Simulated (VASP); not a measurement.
# Neighbours in InSb, shell by shell

InSb (space group F4̄3m, No. 216), with a = 6.588 Å. Cell and atoms were relaxed with rev-vdW-DF2 in VASP.

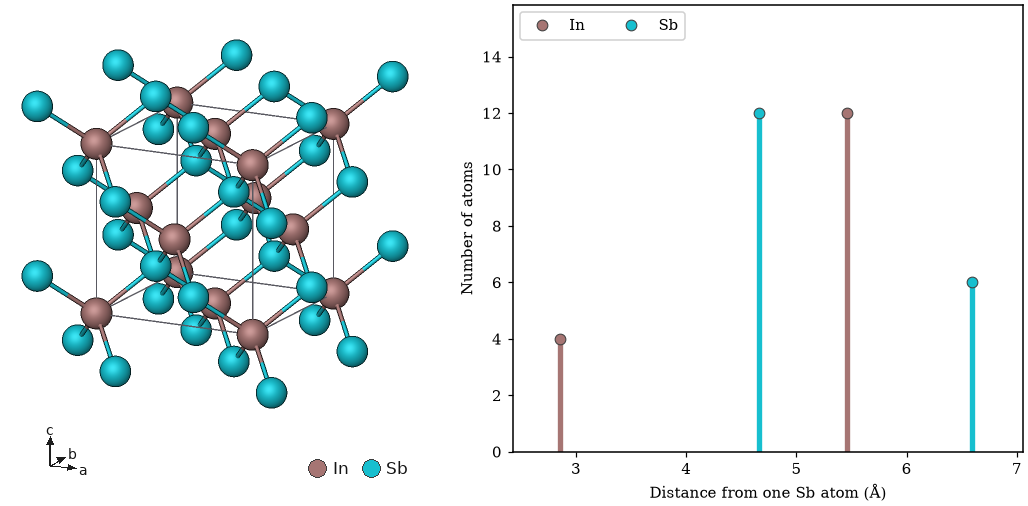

Counting outward from one Sb, the atoms come in shells: 4 In at 2.85 Å, 12 Sb at 4.66 Å, 12 In at 5.46 Å and 6 Sb at 6.59 Å. A pair distribution function has its peaks at these distances, each broadened by the atoms' motion. The nearest other Sb atoms lie 4.66 Å away, 1.63 times as far as the first shell.

| distance (Å) | element | atoms |
| --- | --- | --- |
| 2.853 | In | 4 |
| 4.658 | Sb | 12 |
| 5.463 | In | 12 |
| 6.588 | Sb | 6 |

The run (VASP, cell relaxation, rev-vdW-DF2, InSb, 2 atoms, k-mesh 12×12×12, cutoff 450 eV) took 5 min on 2 MPI ranks of AMD EPYC 7R43 (Zen 3), shared host.
